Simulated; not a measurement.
# Single-point calculation, with input and output: Sn₂Pt

- system: Sn₂Pt (Fm-3m, 3 atoms in the cell)
- method: DFT LDA, scalar-relativistic, plane waves, PAW, no spin polarisation

The structure derives from an entry of the Crystallography Open Database. Figures and captions count atoms from 1; the log counts them from 0 in places.

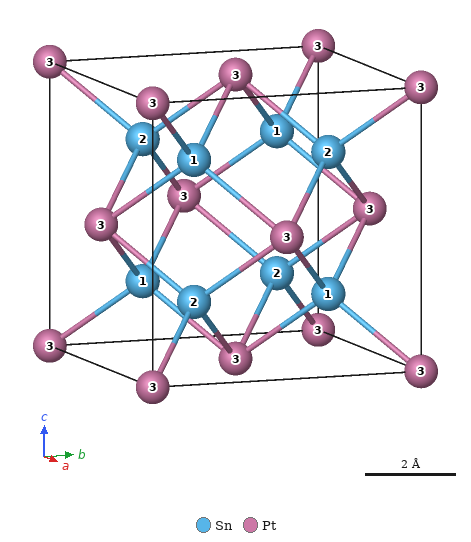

The structure as given in the input (ball-and-stick view of the cell 4 times as large as that of the calculation, set on its symmetry axes, seen slightly off an axis; atoms are numbered from 1 in the order of the input). An atom can appear more than once, as a periodic image. Near neighbours in the periodic cell (some may lie outside the picture): Sn has 4 Pt at 2.78 Å; Pt has 8 Sn at 2.78 Å.

Key numbers

- outcome: converged
- space group (tolerance 0.01 Å): Fm-3m (225)
- electrons treated: 46
- free energy: −24005.4032 eV
- Fermi energy: 14.198 eV
- gap on the k-point mesh: none (metallic)
- pressure: −0.72 GPa
- largest force (length of the vector): under 0.001 eV/Å
- hardware: 1 thread of Arm Neoverse V2, 24 GiB of memory available, shared host
- wall time: 1.9 s
- peak memory: 0.32 GiB

Spin–orbit coupling is left out, which matters for Pt.

Input
```yaml
crystal:
  lattice:
    - [0.0, 3.2125, 3.2125]
    - [3.2125, 0.0, 3.2125]
    - [3.2125, 3.2125, 0.0]
  atoms:
    - { symbol: Sn, position: [0.25, 0.25, 0.25] }
    - { symbol: Sn, position: [0.75, 0.75, 0.75] }
    - { symbol: Pt, position: [0.0, 0.0, 0.0] }
basis:
  ecutwfc: 420
kpoints:
  mp_grid: { grid: [6, 6, 6] }
hamiltonian:
  xc: lda
scf:
  occupations: { method: gaussian, width: 0.1 }
output:
  forces: true
  stress: true
  eigenvalues: true
```

Launched with:
```bash
dft run input.yaml --threads 1 --pin off --max-ram 3072MiB --backend cpu --events-out ev --progress --plain --runs-dir out
```

Output
```
Engine: dft, aarch64-unknown-linux-gnu
Pseudopotentials: kind: paw
Pseudopotential: Sn, paw, valence charge 14, recommended cutoff 420 eV (normal), Sn.paw
Pseudopotential: Pt, paw, valence charge 18, recommended cutoff 420 eV (normal), Pt.paw
Functional definition: SPW92
  exchange = slater_x
  correlation = pw_c
Crystal: 3 atoms, lattice volume = 66.307 Å³
Basis set: ecut = 420 eV, 1291 PW (Γ)
Bands: 28, of which v1, the nominal top of the filled ones, is band 23 counted from 1 (22 counted from 0)
Symmetry: 48 space group operations
Space group: Fm-3m (ITA 225), of the structure as read, at distance tolerance 4.0e-5 Å
k-points: 16 of 216
Non-local potential: Sn, projectors of the file, l = 0: 2, l = 1: 2, l = 2: 2, l = 3: 2
Non-local potential: Pt, projectors of the file, l = 0: 3, l = 1: 2, l = 2: 2, l = 3: 1
PAW form: soft (Blöchl's): semilocal exchange-correlation on the pseudo side does not see the compensation charge
PAW frozen core: Sn, regenerated for the run's functional, and the local potential with it (the file was generated under x = pbe(κ = 0.804, μ = 0.2195149727645171), c = pbe(β = 0.06672455060314922))
PAW frozen core: Pt, regenerated for the run's functional, and the local potential with it (the file was generated under x = pbe(κ = 0.804, μ = 0.2195149727645171), c = pbe(β = 0.06672455060314922))
PAW one-centre angular grid: Sn, 590 points (default); XC on 64 Gauss nodes
PAW one-centre angular grid: Pt, 590 points (default); XC on 64 Gauss nodes
Initial density: superposition of atomic densities (neutral atoms: chi_scale 0, normalization atom), corrected by the library's trained network
Initial wavefunctions: pseudopotential atomic-orbital guess
Functional: x = slater, c = lda
SCF iter   1: F=—  HF=-24005.409727 eV  |F-HF|=—  |Δ(HF+E_count)|=         —  Δρ=7.23e-3  dr2=1.75e-2  ethr=1.77e-3  ⟨swp⟩=6.3  Hψ=1921  notcnv=0
preconditioner: auto → LDOS  [metal: Δε(μ)=0.048 eV  Ē_g=17.022 eV  σ=0.100 eV  W_gap=0.27  n_scr=14 (ndim 8)  ℏωp=28.1 eV  f_vac=0.043  D(μ)=3.62/eV (n_scr^D=26)  β→1.0]
SCF iter   2: F=—  HF=-24005.406949 eV  |F-HF|=—  |Δ(HF+E_count)|=   2.78e-3  Δρ=3.51e-3  dr2=5.64e-3  ethr=3.81e-5  ⟨swp⟩=2.0  Hψ=949  notcnv=0  defer=11
SCF iter   3: F=—  HF=-24005.403270 eV  |F-HF|=—  |Δ(HF+E_count)|=   3.68e-3  Δρ=7.17e-4  dr2=3.42e-4  ethr=1.23e-5  ⟨swp⟩=2.0  Hψ=739  notcnv=0  defer=11
SCF iter   4: F=—  HF=-24005.403227 eV  |F-HF|=—  |Δ(HF+E_count)|=   4.37e-5  Δρ=1.56e-4  dr2=3.06e-5  ethr=7.43e-7  ⟨swp⟩=2.1  Hψ=743  notcnv=0  defer=11
SCF iter   5: F=—  HF=-24005.403222 eV  |F-HF|=—  |Δ(HF+E_count)|=   4.31e-6  Δρ=4.10e-5  dr2=1.27e-6  ethr=6.64e-8  ⟨swp⟩=2.0  Hψ=507  notcnv=0  defer=11
SCF iter   6: F=—  HF=-24005.403222 eV  |F-HF|=—  |Δ(HF+E_count)|=   5.30e-7  Δρ=1.81e-5  dr2=3.21e-7  ethr=2.76e-9  ⟨swp⟩=2.0  Hψ=807  notcnv=0  defer=11
SCF iter   7: F=-24005.403222 eV  HF=-24005.403222 eV  |F-HF|=1.06e-10  |Δ(HF+E_count)|=   4.79e-8  Δρ=1.28e-6  dr2=5.45e-10  ethr=2.17e-10  ⟨swp⟩=7.4  Hψ=1856  notcnv=0
SCF 1 converged in 7 iterations: F = -24005.403222 eV  dr2 = 5.45e-10
  greatest PAW one-centre occupation: 1.000 electrons in one spin orbital (limit 2), on the Pt atom at site 2 (counted from 0), in its partial waves of l = 0
SCF converged after 7 iterations
Free energy (F): -24005.403222 eV
Harris-Foulkes:  -24005.403222 eV  (|F-HF|=1.06e-10)
Internal energy: -24005.384993 eV  (E = F + TS)
E sigma→0 (E₀):  -24005.394107 eV
Entropy (-TS):   -0.018229 eV (-6.076 meV/atom)
Fermi energy:    14.198335 eV
--- Per-component energies (eV) ---
  E_band       = -378.850671
  E_kinetic    = 1018.817390
  E_local      = -3809.532858  (includes V_loc(G=0)·N_el)
  E_nonlocal   = 151.069923
  E_hartree    = 1886.916272
  E_xc         = -1020.104911
  E_vxc        = -502.400444  (∫ρ·V_xc dr)
  E_paw        = -17170.693811  (= ΣΔE_a)
  E_vpaw       = -1010.637381  (= ΣTr[D̂ρ^β])
  E_aug_tail   = 0.000175  (compensation charges beyond the density's cutoff)
  E_ewald      = -5063.170839
  E_core_change = 1.313666  (= ΣΔE_core)
  E_smearing   = -0.018229  (= −TS)
  E_closure    = -0.000000  (closes the sum)
  Σ components = -24005.403222   (vs F -24005.403222, Δ=0.00e0)
--- Forces (eV/Å), atoms counted from 1 ---
  atom   1  Sn    -0.00000000    -0.00000000    -0.00000000
  atom   2  Sn    -0.00000000    -0.00000000     0.00000000
  atom   3  Pt     0.00000000     0.00000000     0.00000000
  max |Σ_I F_I| component: 1.02e-16 eV/Å
--- Stress (GPa, compression-positive) ---
       -0.717739      -0.000000       0.000000
        0.000000      -0.717739       0.000000
        0.000000      -0.000000      -0.717739
  P = ⅓ Tr σ = -0.7177 GPa (-7.177 kbar)
--- Band table (eV; the first three rows and the last of 16) ---
  k-point 0: bands = ["-84.8262", "-38.9621", "-38.9621", "-38.9621", "-7.5525", "-7.5525", "-7.4477", "-7.4477", "-7.4477", "-7.3019", "-7.3019", "-7.3019", "-7.1837", "-7.1837", "2.4033", "8.9464", "8.9464", "8.9464", "10.6412", "10.6412", "11.2120", "16.6793", "16.6793", "16.6793", "17.0060", "17.0060", "17.0060", "18.2999"]
  k-point 1: bands = ["-84.8262", "-38.9623", "-38.9622", "-38.9622", "-7.5282", "-7.5282", "-7.4436", "-7.4375", "-7.4375", "-7.3110", "-7.3110", "-7.3085", "-7.2092", "-7.2092", "2.7310", "8.0807", "9.0833", "9.0833", "10.5760", "10.5760", "12.0192", "14.0319", "15.4879", "15.4879", "16.9473", "17.3317", "17.3317", "18.3297"]
  k-point 2: bands = ["-84.8261", "-38.9626", "-38.9622", "-38.9622", "-7.4618", "-7.4618", "-7.4233", "-7.4099", "-7.4099", "-7.3364", "-7.3364", "-7.3342", "-7.2779", "-7.2779", "3.6583", "6.7488", "9.3376", "9.3376", "10.5636", "10.5636", "10.9950", "14.0984", "14.2159", "14.2159", "15.9376", "17.1415", "17.1415", "19.6298"]
  k-point 15: bands = ["-84.8261", "-38.9627", "-38.9624", "-38.9623", "-7.4971", "-7.4533", "-7.4469", "-7.3936", "-7.3706", "-7.3672", "-7.3531", "-7.3097", "-7.3045", "-7.2340", "5.7913", "6.3293", "7.7561", "9.2464", "10.3307", "10.4359", "10.7000", "10.7536", "11.9115", "15.0016", "17.5485", "18.1455", "20.7106", "20.7462"]
```

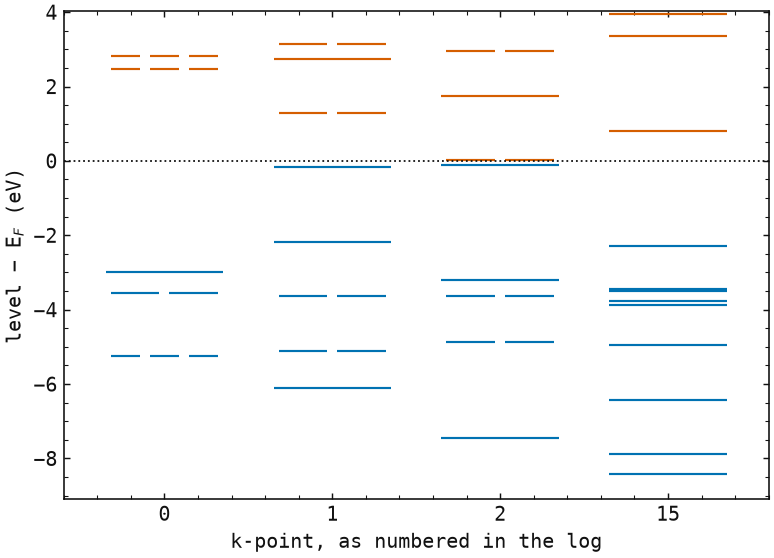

Kohn–Sham levels near the Fermi level (dotted) at the few k-points that the log prints; levels within 0.02 eV of each other stand side by side. The system is metallic on the full mesh.
